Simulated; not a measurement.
The system is EuH2O2 (model structure).

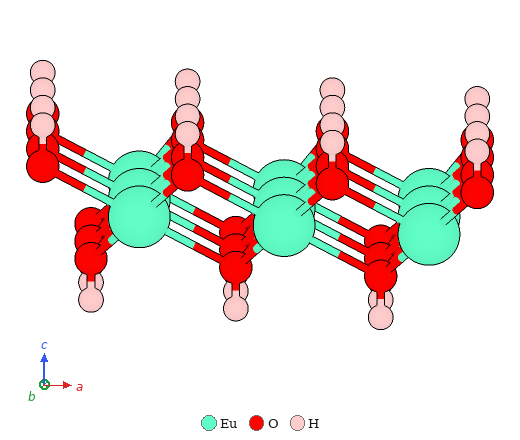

The structure (europium green, oxygen red, hydrogen pink). 3×3×1 cells are drawn. Some periodic images of atoms are drawn too.

The cell holds 5 atoms: 1 Eu, 2 O and 2 H. Cell: a = 3.917 Å, b = 3.917 Å, c = 19.320 Å, α = 90.0°, β = 90.0°, γ = 120.0°. All Ca replaced by Eu in a single layer of CaH2O2. Vacuum lies along c.

```
Eu O H
1.0
     3.91662    0.00000    0.00000
    -1.95831    3.39189    0.00000
     0.00000    0.00000   19.32000
Eu O H
1 2 2
Direct
  0.66667 0.33333 0.50000
  0.00000 0.00000 0.56171
  0.33333 0.66667 0.43829
  0.00000 0.00000 0.61180
  0.33333 0.66667 0.38820
```

Computed with an electronic-structure code: DFT, PBE+U, plane-wave PAW, default files, scalar-relativistic, independent-particle optical response without local fields. Settings: response mesh 12×12×1, line width 0.05 eV, scissors 1 eV, cutoff 420 eV, Gaussian occupations, smearing width 0.02 eV, geometry relaxed, collinear spin, starting moments 7 0 0 0 0 μB. The run is spin-polarised. Values taken over the cell's volume include its vacuum. Excitons and phonon-assisted transitions are missing, and so are local fields.

What does the calculation give for the absorbance of the free sheet against photon energy?

Light drives vertical transitions, so the absorption sets in only above the least direct gap, 2.23 eV, apart from the broadening. Distinct peaks of the absorbance of the free sheet, E ∥ x or y stand at 8.95, 11.50, 12.25, 12.70 and 13.05 eV; the one at 12.2 eV is strongest. It passes 3 % of its top at 4.55 eV.

The absorbance of the free sheet, E ∥ x or y has structure finer than the step of the table below, so its rows give means over 0.5 eV, whole bins alone (the curve runs from 0 to 15 eV). Peaks (eV: height): 5.20: 3.32, 8.95: 6.92, 11.50: 7.37, 12.25: 10.4, 12.70: 9.16, 13.05: 6.64, 13.80: 4.81.

Absorbance of the free sheet, E ∥ x or y against photon energy; means over each step:

| photon energy (eV) | absorbance of the free sheet, E ∥ x or y (%) |
| --- | --- |
| 1.5 | 0 |
| 2.0 | 0.0126 |
| 2.5 | 0.137 |
| 3.0 | 0.104 |
| 3.5 | 0.139 |
| 4.0 | 0.151 |
| 4.5 | 0.536 |
| 5.0 | 2.51 |
| 5.5 | 2.67 |
| 6.0 | 2.20 |
| 6.5 | 1.94 |
| 7.0 | 1.73 |
| 7.5 | 2.64 |
| 8.0 | 4.10 |
| 8.5 | 4.80 |
| 9.0 | 5.92 |
| 9.5 | 4.20 |
| 10.0 | 3.61 |
| 10.5 | 4.08 |
| 11.0 | 5.38 |
| 11.5 | 6.33 |
| 12.0 | 8.50 |
| 12.5 | 8.08 |
| 13.0 | 5.91 |
| 13.5 | 3.74 |
| 14.0 | 3.87 |
| 14.5 | 3.38 |

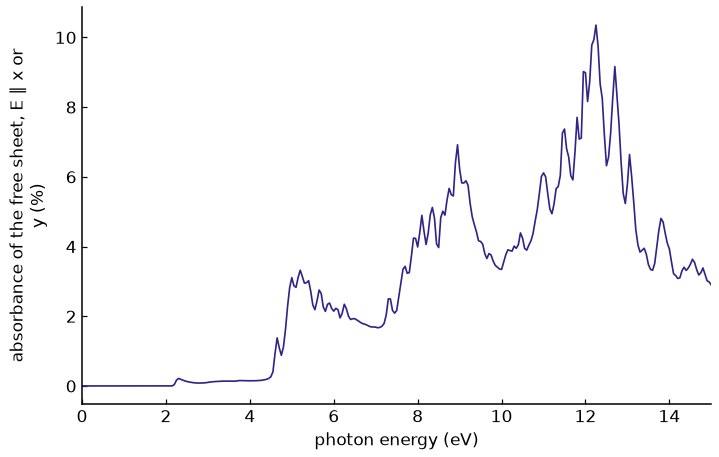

Absorbance of the free sheet, E ∥ x or y, plotted against photon energy.

Measured cost: 43 s on 4 threads of Intel Xeon Platinum 8488C (Sapphire Rapids), shared host (SCF and optical response, PBE+U, spin-polarised, EuH2O2, 5 atoms, k-mesh 8×8×1, cutoff 420 eV, dense mesh 12×12×1).

[Logs are printed without paths, hosts, clocks, repeated set-up lines and the standing remarks that a program may print on its own settings, such as how far it seeks lower states.]

[Hosts, paths, dates, database ids (printed as entryN), source tags and the programs' standing remarks are cut or masked in the printed files.]
